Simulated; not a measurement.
# CH7GeNO: one molecule under many settings

Aim: run CH7GeNO under a spread of inputs, and see what each costs and gives.

Computed with an electronic-structure code, Gaussian basis. Level: the settings change from run to run.

## (1) The geometry

The geometry comes from an earlier relaxation with PBE0-D4 in a triple-zeta def2 set; it is a stationary point, not always the lowest conformer.

SMILES `N[CH2][GeH2][OH]`, 11 atoms, charge 0, spin multiplicity 1.

Atoms are counted from 1 here; the program's logs count them from 0.

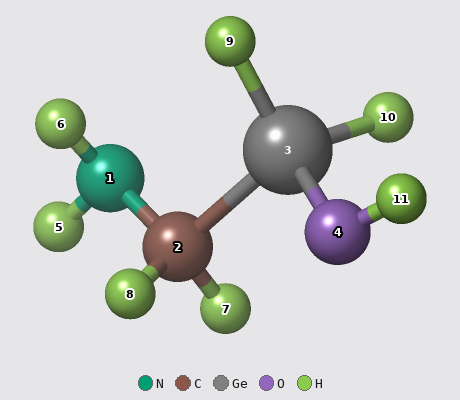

The structure; nitrogen teal, carbon brown, germanium grey, oxygen purple, hydrogen green; atoms are numbered from 1 in the order of the file.

As a file:

```xyz
11
charge 0, multiplicity 1
N    -0.5843    1.7597    0.0737
C    -0.8042    0.3514   -0.2260
Ge    0.8839   -0.6100   -0.0181
O     0.4212   -2.3365    0.0448
H    -1.4092    2.3097   -0.1300
H    -0.3740    1.8930    1.0546
H    -1.1013    0.2503   -1.2725
H    -1.5738   -0.1502    0.3770
H     1.5752   -0.2120    1.3080
H     1.8587   -0.3826   -1.1919
H     1.1730   -2.9299    0.0008
```

## (2) PBE/pcseg-2

Set apart from the defaults: charge +1, multiplicity 2, restricted open-shell orbitals, D3(BJ) with three-body dispersion, high accuracy.

The input, in.yaml:

```yaml
crystal:
  periodic: [false, false, false]
  atoms:
    - {symbol: N, position_ang: [-0.584328, 1.759701, 0.073709]}
    - {symbol: C, position_ang: [-0.804158, 0.351441, -0.225962]}
    - {symbol: Ge, position_ang: [0.883908, -0.610048, -0.018113]}
    - {symbol: O, position_ang: [0.421244, -2.336494, 0.044773]}
    - {symbol: H, position_ang: [-1.409246, 2.309745, -0.130000]}
    - {symbol: H, position_ang: [-0.373962, 1.892994, 1.054619]}
    - {symbol: H, position_ang: [-1.101298, 0.250312, -1.272525]}
    - {symbol: H, position_ang: [-1.573765, -0.150162, 0.377009]}
    - {symbol: H, position_ang: [1.575221, -0.211984, 1.307976]}
    - {symbol: H, position_ang: [1.858745, -0.382587, -1.191878]}
    - {symbol: H, position_ang: [1.173038, -2.929917, 0.000791]}
basis:
  gaussian: {orbitals: pcseg-2}
total_charge: 1
magnetization: {spin_polarized: false, initial_magnetization: 1}
hamiltonian: {xc: {name: PBE}, dispersion: d3bjatm}
accuracy: high
output: {forces: true}
```

The run is started by

```bash
$ dft run in.yaml --threads 4 --pin off --events-out ev --progress --plain --max-ram 10444MiB
```

Standard output:

```text
Functional definition: PBE
  name "PBE"
  cite "Perdew, Burke & Ernzerhof, Phys. Rev. Lett. 77, 3865 (1996) doi:10.1103/PhysRevLett.77.3865"
  parent pbe
  parameter kappa = 0.804
  parameter beta = 0.06672455060314922
  exchange = pbe_x(kappa = kappa, mu = beta*pi^2/3)
  correlation = pbe_c(beta = beta)
4163 factors; integrals over basis functions are off by at most 1.6e-8 eV
mean field evaluation 1: about -61151.8790 eV, gradient 1.3e2 eV
mean field evaluation 2: about -61151.8712 eV, gradient 1.3e2 eV
mean field evaluation 4: about -61179.3631 eV, gradient 4.0e1 eV
mean field evaluation 8: about -61186.3480 eV, gradient 1.3e1 eV
mean field evaluation 16: about -61186.8685 eV, gradient 1.7e-1 eV
mean field evaluation 32: about -61186.7306 eV, gradient 1.2e0 eV
mean field evaluation 64: about -61131.3235 eV, gradient 8.6e1 eV
mean field -61186.86906539 eV, -2248.5759642036 hartree, gradient 1.6e-8 eV, S^2 0.750000; 5 other end points of the search recorded, 0 dependent functions left out
the calculation of the forces begins
reference -61186.86907042 eV, -2248.5759643883 hartree; 30, 29 occupied and 201, 202 virtual orbitals, 4163 factors
Total energy: -61187.06350438 eV, -2248.5831097049 hartree
Atom 0 at    -0.584328     1.759701     0.073709 Å, force    -1.384862    -1.989434     0.649845 eV/Å
Atom 1 at    -0.804158     0.351441    -0.225962 Å, force    -0.002959     1.416228    -0.861236 eV/Å
Atom 2 at     0.883908    -0.610048    -0.018113 Å, force     1.574794    -0.419250    -0.228118 eV/Å
Atom 3 at     0.421244    -2.336494     0.044773 Å, force    -0.868366     0.334191     0.367627 eV/Å
Atom 4 at    -1.409246     2.309745    -0.130000 Å, force    -0.048231     0.873539    -0.897865 eV/Å
Atom 5 at    -0.373962     1.892994     1.054619 Å, force     0.616431     0.319463     0.522735 eV/Å
Atom 6 at    -1.101298     0.250312    -1.272525 Å, force    -0.198806     0.089827    -0.159319 eV/Å
Atom 7 at    -1.573765    -0.150162     0.377009 Å, force     0.048698    -0.112787     0.649452 eV/Å
Atom 8 at     1.575221    -0.211984     1.307976 Å, force    -0.248935     0.075113     0.257314 eV/Å
Atom 9 at     1.858745    -0.382587    -1.191878 Å, force    -0.083354     0.024132    -0.013206 eV/Å
Atom 10 at     1.173038    -2.929917     0.000791 Å, force     0.595589    -0.611024    -0.287231 eV/Å
Dipole moment:    -0.431983     0.700913     0.152030 e Å
```

Run time: 35 s. Hardware: 4 threads of Arm Neoverse V1, shared host; peak memory 1.5 GiB.

Largest force 2.510 eV/Å.

## (3) BLYP/def2-mTZVP

Set apart from the defaults: charge -1, multiplicity 2, coordinates scaled by 0.96.

The input, in.yaml:

```yaml
crystal:
  periodic: [false, false, false]
  atoms:
    - {symbol: N, position_ang: [-0.560955, 1.689313, 0.070761]}
    - {symbol: C, position_ang: [-0.771991, 0.337383, -0.216924]}
    - {symbol: Ge, position_ang: [0.848552, -0.585647, -0.017388]}
    - {symbol: O, position_ang: [0.404394, -2.243035, 0.042982]}
    - {symbol: H, position_ang: [-1.352876, 2.217355, -0.124800]}
    - {symbol: H, position_ang: [-0.359003, 1.817274, 1.012435]}
    - {symbol: H, position_ang: [-1.057246, 0.240300, -1.221624]}
    - {symbol: H, position_ang: [-1.510815, -0.144155, 0.361929]}
    - {symbol: H, position_ang: [1.512213, -0.203505, 1.255657]}
    - {symbol: H, position_ang: [1.784395, -0.367284, -1.144203]}
    - {symbol: H, position_ang: [1.126117, -2.812720, 0.000760]}
basis:
  gaussian: {orbitals: def2-mTZVP}
total_charge: -1
magnetization: {spin_polarized: true, initial_magnetization: 1}
hamiltonian: {xc: {name: BLYP}}
```

The command is unchanged.

Standard output:

```text
Functional definition: BLYP
  name "BLYP"
  cite "Becke, Phys. Rev. A 38, 3098 (1988) doi:10.1103/PhysRevA.38.3098"
  cite "Lee, Yang & Parr, Phys. Rev. B 37, 785 (1988) doi:10.1103/PhysRevB.37.785"
  parameter beta = 0.0042
  parameter a = 0.04918
  parameter b = 0.132
  parameter c = 0.2533
  parameter d = 0.349
  exchange = b88_x(beta = beta)
  correlation = lyp_c(a = a, b = b, c = c, d = d)
1125 factors; their error is unknown
mean field evaluation 1: about -61194.8058 eV, gradient 5.5e1 eV
mean field evaluation 2: about -61140.0318 eV, gradient 1.1e2 eV
mean field evaluation 4: about -61204.1018 eV, gradient 1.5e1 eV
mean field evaluation 8: about -61205.2569 eV, gradient 7.3e-1 eV
mean field evaluation 16: about -61205.2280 eV, gradient 2.1e-3 eV
mean field evaluation 32: about -61204.7896 eV, gradient 1.5e-3 eV
mean field -61205.22798098 eV, -2249.2506419074 hartree, gradient 4.5e-5 eV, S^2 0.750463; 3 other end points of the search recorded, 0 dependent functions left out
reference -61205.22836935 eV, -2249.2506561799 hartree; 31, 30 occupied and 88, 89 virtual orbitals, 1125 factors
Total energy: -61205.22836935 eV, -2249.2506561799 hartree
```

It took 4.8 s on 4 threads of Arm Neoverse V1, shared host; peak memory 0.28 GiB.

⟨S²⟩ 0.750.

## (4) B3LYP5/def2-SVPD

This run has multiplicity 3.

The input, in.yaml:

```yaml
crystal:
  periodic: [false, false, false]
  atoms:
    - {symbol: N, position_ang: [-0.584328, 1.759701, 0.073709]}
    - {symbol: C, position_ang: [-0.804158, 0.351441, -0.225962]}
    - {symbol: Ge, position_ang: [0.883908, -0.610048, -0.018113]}
    - {symbol: O, position_ang: [0.421244, -2.336494, 0.044773]}
    - {symbol: H, position_ang: [-1.409246, 2.309745, -0.130000]}
    - {symbol: H, position_ang: [-0.373962, 1.892994, 1.054619]}
    - {symbol: H, position_ang: [-1.101298, 0.250312, -1.272525]}
    - {symbol: H, position_ang: [-1.573765, -0.150162, 0.377009]}
    - {symbol: H, position_ang: [1.575221, -0.211984, 1.307976]}
    - {symbol: H, position_ang: [1.858745, -0.382587, -1.191878]}
    - {symbol: H, position_ang: [1.173038, -2.929917, 0.000791]}
basis:
  gaussian: {orbitals: def2-SVPD}
magnetization: {spin_polarized: true, initial_magnetization: 2}
hamiltonian: {xc: {name: B3LYP5}}
output: {forces: true}
```

Same command.

Standard output:

```text
Functional definition: B3LYP5
  name "B3LYP5"
  cite "Stephens, Devlin, Chabalowski & Frisch, J. Phys. Chem. 98, 11623 (1994) doi:10.1021/j100096a001"
  cite "Becke, Phys. Rev. A 38, 3098 (1988) doi:10.1103/PhysRevA.38.3098"
  cite "Lee, Yang & Parr, Phys. Rev. B 37, 785 (1988) doi:10.1103/PhysRevB.37.785"
  cite "Vosko, Wilk & Nusair, Can. J. Phys. 58, 1200 (1980) doi:10.1139/p80-159"
  parameter a0 = 0.2
  parameter ax = 0.72
  parameter ac = 0.81
  exchange = (1 - a0 - ax)*slater_x + ax*b88_x + a0*exact_x
  correlation = (1 - ac)*vwn5_c + ac*lyp_c
1411 factors; their error is unknown
mean field evaluation 1: about -61175.3305 eV, gradient 5.1e1 eV
mean field evaluation 2: about -61117.4639 eV, gradient 1.1e2 eV
mean field evaluation 4: about -61178.0218 eV, gradient 3.4e1 eV
mean field evaluation 8: about -61185.7328 eV, gradient 2.0e0 eV
mean field evaluation 16: about -61185.8959 eV, gradient 2.0e-2 eV
mean field evaluation 32: about -61185.7461 eV, gradient 1.1e0 eV
mean field -61185.89592347 eV, -2248.5402018977 hartree, gradient 4.4e-5 eV, S^2 2.004116; 6 other end points of the search recorded, 0 dependent functions left out
the calculation of the forces begins
reference -61185.89620869 eV, -2248.5402123793 hartree; 31, 29 occupied and 126, 128 virtual orbitals, 1411 factors
Total energy: -61185.89620869 eV, -2248.5402123793 hartree
Atom 0 at    -0.584328     1.759701     0.073709 Å, force    -1.572147    -3.342731     0.560329 eV/Å
Atom 1 at    -0.804158     0.351441    -0.225962 Å, force     0.973084     1.233637    -1.648514 eV/Å
Atom 2 at     0.883908    -0.610048    -0.018113 Å, force     1.989527     0.105000     0.623879 eV/Å
Atom 3 at     0.421244    -2.336494     0.044773 Å, force    -0.905220    -0.337535    -0.017586 eV/Å
Atom 4 at    -1.409246     2.309745    -0.130000 Å, force    -1.066053     1.795026    -1.518960 eV/Å
Atom 5 at    -0.373962     1.892994     1.054619 Å, force     1.194093     0.433922     1.376648 eV/Å
Atom 6 at    -1.101298     0.250312    -1.272525 Å, force    -0.401911     0.227430    -0.185630 eV/Å
Atom 7 at    -1.573765    -0.150162     0.377009 Å, force    -0.135146     0.152051     0.977743 eV/Å
Atom 8 at     1.575221    -0.211984     1.307976 Å, force    -0.132528    -0.115071    -0.005088 eV/Å
Atom 9 at     1.858745    -0.382587    -1.191878 Å, force    -0.235566     0.126503    -0.118182 eV/Å
Atom 10 at     1.173038    -2.929917     0.000791 Å, force     0.291868    -0.278232    -0.044639 eV/Å
Dipole moment:     0.032392     0.058333    -0.114868 e Å
```

Run time: 11 s. Hardware: 4 threads of Arm Neoverse V1, shared host; peak memory 0.6 GiB.

Largest force 3.736 eV/Å, dipole 0.64 D, ⟨S²⟩ 2.004.

## (5) wB97/def2-mTZVPP

This run has atoms shaken by 0.08 Å, a grid of angular degree 11, a point charge of -1.00 e beside it, the search for lower states set to full.

The input, in.yaml:

```yaml
crystal:
  periodic: [false, false, false]
  atoms:
    - {symbol: N, position_ang: [-0.619756, 1.773513, 0.116541]}
    - {symbol: C, position_ang: [-0.890920, 0.325042, -0.102289]}
    - {symbol: Ge, position_ang: [0.904680, -0.753719, 0.034950]}
    - {symbol: O, position_ang: [0.412578, -2.251847, 0.032953]}
    - {symbol: H, position_ang: [-1.472870, 2.483286, 0.026257]}
    - {symbol: H, position_ang: [-0.351775, 1.876700, 0.987967]}
    - {symbol: H, position_ang: [-1.094398, 0.386821, -1.134944]}
    - {symbol: H, position_ang: [-1.554004, -0.204443, 0.401587]}
    - {symbol: H, position_ang: [1.626560, -0.249254, 1.271053]}
    - {symbol: H, position_ang: [1.894894, -0.342375, -1.355627]}
    - {symbol: H, position_ang: [1.163764, -2.955774, 0.111056]}
basis:
  gaussian: {orbitals: def2-mTZVPP, final_grid: {core_spheres: 5, valence_spheres: 4, degree: 11}, point_charges: [{charge: -1.00, position_ang: [5.438, -0.112, 0.976]}]}
hamiltonian: {xc: {name: wB97}}
scf: {lower_state_search: full}
output: {forces: true}
```

Launched as before.

Standard output:

```text
Functional definition: wB97
  name "wB97"
  cite "Chai & Head-Gordon, J. Chem. Phys. 128, 084106 (2008) doi:10.1063/1.2834918"
  cite "Becke, J. Chem. Phys. 107, 8554 (1997) doi:10.1063/1.475007"
  parameter omega = 0.4/bohr
  parameter cx1 = 1.13116
  parameter cx2 = -2.74915
  parameter cx3 = 12.0900
  parameter cx4 = -5.71642
  parameter css1 = -2.55352
  parameter css2 = 11.8926
  parameter css3 = -26.9452
  parameter css4 = 17.0927
  parameter cos1 = 3.99051
  parameter cos2 = -17.0066
  parameter cos3 = 1.07292
  parameter cos4 = 8.88211
  # The coefficients of nought are those of the uniform gas.
  exchange = spin_sum(e_x_unif_sr(omega)*poly(b97_u_x, 1, cx1, cx2, cx3, cx4)) + exact_x_lr(omega)
  correlation = spin_sum(e_c_pw_same_spin*poly(b97_u_same, 1, css1, css2, css3, css4))
      + integral(e_c_pw_opposite_spin*poly(b97_u_opposite, 1, cos1, cos2, cos3, cos4))
1238 factors; their error is unknown
461 factors; integrals over basis functions are off by at most 1.6e-5 eV
mean field evaluation 1: about -61202.7777 eV, gradient 6.2e1 eV
mean field evaluation 2: about -61203.1090 eV, gradient 6.4e1 eV
mean field evaluation 4: about -61209.3678 eV, gradient 2.3e0 eV
mean field evaluation 8: about -61209.4144 eV, gradient 1.1e-1 eV
mean field evaluation 16: about -61209.3871 eV, gradient 1.4e-4 eV
mean field -61209.38709507 eV, -2249.4034865312 hartree, gradient 2.0e-5 eV, S^2 0.000000; 0 other end points of the search recorded, 0 dependent functions left out
the calculation of the forces begins
reference -61209.38708846 eV, -2249.4034862883 hartree; 30, 30 occupied and 108, 108 virtual orbitals, 1238 factors
Total energy: -61209.38708846 eV, -2249.4034862883 hartree
Atom 0 at    -0.619756     1.773513     0.116541 Å, force    -3.917293     0.772633    -4.270670 eV/Å
Atom 1 at    -0.890920     0.325042    -0.102289 Å, force     5.361741     2.929699    -2.618200 eV/Å
Atom 2 at     0.904680    -0.753719     0.034950 Å, force     2.747180    11.293839    -2.372037 eV/Å
Atom 3 at     0.412578    -2.251847     0.032953 Å, force    -0.310930   -11.269686     0.375224 eV/Å
Atom 4 at    -1.472870     2.483286     0.026257 Å, force     2.147974    -2.622956     0.049802 eV/Å
Atom 5 at    -0.351775     1.876700     0.987967 Å, force     2.056400     1.071095     5.700215 eV/Å
Atom 6 at    -1.094398     0.386821    -1.134944 Å, force    -0.682533    -1.127742    -1.574836 eV/Å
Atom 7 at    -1.554004    -0.204443     0.401587 Å, force    -3.749610    -2.001071     2.742714 eV/Å
Atom 8 at     1.626560    -0.249254     1.271053 Å, force     0.169881    -0.173132     0.291944 eV/Å
Atom 9 at     1.894894    -0.342375    -1.355627 Å, force    -1.412193    -0.706602     1.903998 eV/Å
Atom 10 at     1.163764    -2.955774     0.111056 Å, force    -2.353208     1.903833    -0.242758 eV/Å
Dipole moment:     0.290675    -0.267448     0.319021 e Å
```

Wall time 1.5 s (4 threads of Arm Neoverse V1, shared host).

Largest force 11.863 eV/Å, dipole 2.44 D.

## (6) r2SCAN/def2-TZVPP

This run has atoms shaken by 0.08 Å, density fitting with def2-universal-jkfit, D4 dispersion, high accuracy, the search for lower states set to light.

The input, in.yaml:

```yaml
crystal:
  periodic: [false, false, false]
  atoms:
    - {symbol: N, position_ang: [-0.631360, 1.970457, 0.121214]}
    - {symbol: C, position_ang: [-0.861392, 0.276140, -0.340136]}
    - {symbol: Ge, position_ang: [1.037441, -0.588709, 0.031094]}
    - {symbol: O, position_ang: [0.354875, -2.165430, 0.123203]}
    - {symbol: H, position_ang: [-1.486840, 2.369849, -0.275434]}
    - {symbol: H, position_ang: [-0.382911, 1.895640, 1.055315]}
    - {symbol: H, position_ang: [-1.085693, 0.281370, -1.306081]}
    - {symbol: H, position_ang: [-1.622051, -0.179593, 0.473865]}
    - {symbol: H, position_ang: [1.462793, -0.052011, 1.302020]}
    - {symbol: H, position_ang: [1.879647, -0.367687, -1.206121]}
    - {symbol: H, position_ang: [1.148060, -2.903197, -0.004232]}
basis:
  gaussian: {orbitals: def2-TZVPP, fitting: {mean_field: def2-universal-jkfit}}
hamiltonian: {xc: {name: r2SCAN}, dispersion: d4}
accuracy: high
scf: {lower_state_search: light}
```

Same command.

Standard output:

```text
Functional definition: r2SCAN
  name "r2SCAN"
  cite "Furness, Kaplan, Ning, Perdew & Sun, J. Phys. Chem. Lett. 11, 8208 (2020) doi:10.1021/acs.jpclett.0c02405"
  cite "Furness, Kaplan, Ning, Perdew & Sun, J. Phys. Chem. Lett. 11, 9248 (2020) doi:10.1021/acs.jpclett.0c03077"
  parent r2scan
  parameter k0 = 0.174
  parameter k1 = 0.065
  parameter a1 = 4.9479
  exchange = r2scan_x(k0 = k0, k1 = k1, a1 = a1)
  correlation = r2scan_c
621 factors; integrals over basis functions are off by at most 1.1e0 eV
mean field evaluation 1: about -61190.4555 eV, gradient 8.4e1 eV
mean field evaluation 2: about -61104.4471 eV, gradient 1.8e2 eV
mean field evaluation 4: about -61202.5757 eV, gradient 2.1e1 eV
mean field evaluation 8: about -61203.5735 eV, gradient 2.3e-1 eV
mean field evaluation 16: about -61203.5811 eV, gradient 4.2e-5 eV
mean field -61203.58105218 eV, -2249.1901183902 hartree, gradient 2.1e-8 eV, S^2 0.000000; 0 other end points of the search recorded, 0 dependent functions left out
reference -61203.58105312 eV, -2249.1901184250 hartree; 30, 30 occupied and 209, 209 virtual orbitals, 621 factors
Total energy: -61203.62755061 eV, -2249.1918271763 hartree
```

Wall time 11 s (4 threads of Arm Neoverse V1, shared host); peak memory 0.41 GiB.

## (7) BHLYP/6-31G

The input, in.yaml:

```yaml
crystal:
  periodic: [false, false, false]
  atoms:
    - {symbol: N, position_ang: [-0.584328, 1.759701, 0.073709]}
    - {symbol: C, position_ang: [-0.804158, 0.351441, -0.225962]}
    - {symbol: Ge, position_ang: [0.883908, -0.610048, -0.018113]}
    - {symbol: O, position_ang: [0.421244, -2.336494, 0.044773]}
    - {symbol: H, position_ang: [-1.409246, 2.309745, -0.130000]}
    - {symbol: H, position_ang: [-0.373962, 1.892994, 1.054619]}
    - {symbol: H, position_ang: [-1.101298, 0.250312, -1.272525]}
    - {symbol: H, position_ang: [-1.573765, -0.150162, 0.377009]}
    - {symbol: H, position_ang: [1.575221, -0.211984, 1.307976]}
    - {symbol: H, position_ang: [1.858745, -0.382587, -1.191878]}
    - {symbol: H, position_ang: [1.173038, -2.929917, 0.000791]}
basis:
  gaussian: {orbitals: 6-31G}
hamiltonian: {xc: {name: BHLYP}}
```

The command is unchanged.

Standard output:

```text
Functional definition: BHLYP
  name "BHLYP"
  cite "Becke, J. Chem. Phys. 98, 1372 (1993) doi:10.1063/1.464304"
  cite "Becke, Phys. Rev. A 38, 3098 (1988) doi:10.1103/PhysRevA.38.3098"
  cite "Lee, Yang & Parr, Phys. Rev. B 37, 785 (1988) doi:10.1103/PhysRevB.37.785"
  parameter a = 0.5
  exchange = (1 - a)*b88_x + a*exact_x
  correlation = lyp_c
811 factors; integrals over basis functions are off by at most 4.2e-4 eV
mean field evaluation 1: about -61185.5367 eV, gradient 5.7e1 eV
mean field evaluation 2: about -61183.8364 eV, gradient 6.5e1 eV
mean field evaluation 4: about -61191.6448 eV, gradient 2.3e0 eV
mean field evaluation 8: about -61191.9938 eV, gradient 1.9e-1 eV
mean field evaluation 16: about -61191.9939 eV, gradient 6.0e-5 eV
mean field -61191.99392371 eV, -2248.7642992731 hartree, gradient 6.0e-5 eV, S^2 0.000000; 0 other end points of the search recorded, 0 dependent functions left out
reference -61191.99408600 eV, -2248.7643052372 hartree; 30, 30 occupied and 40, 40 virtual orbitals, 811 factors
Total energy: -61191.99408600 eV, -2248.7643052372 hartree
```

Run time: 1.1 s. Hardware: 4 threads of Arm Neoverse V1, shared host.

(Continued in part 2 of 2.)
